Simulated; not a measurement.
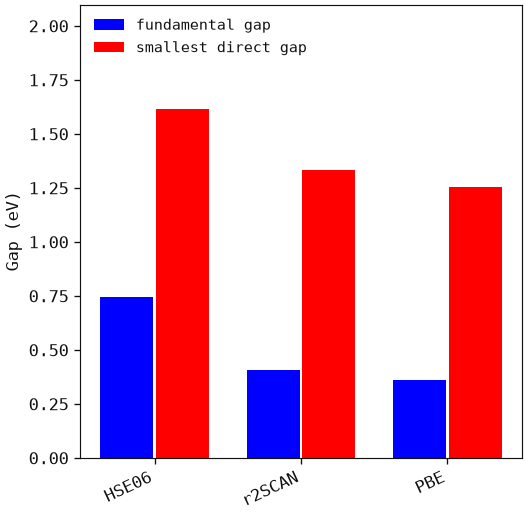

Gaps of MoS2, space group P-6m2 (No. 187), 3 atoms in the cell, epitaxial (xy) strain +4.6%, at several levels of theory on one cell (plane waves and PAW; edges over the mesh and the special points).

How does the gap depend on the level, and does its kind change?

In rising order: PBE 0.36 eV, r2SCAN 0.41 eV and HSE06 0.75 eV. It is indirect at every level.

Run times: 3 timed runs behind this (inputs of 3 atoms) took 1.1 to 22 s of wall time each, on 4 threads of Intel Xeon 6975P-C (Granite Rapids). The hosts were shared, and the program was a development build.
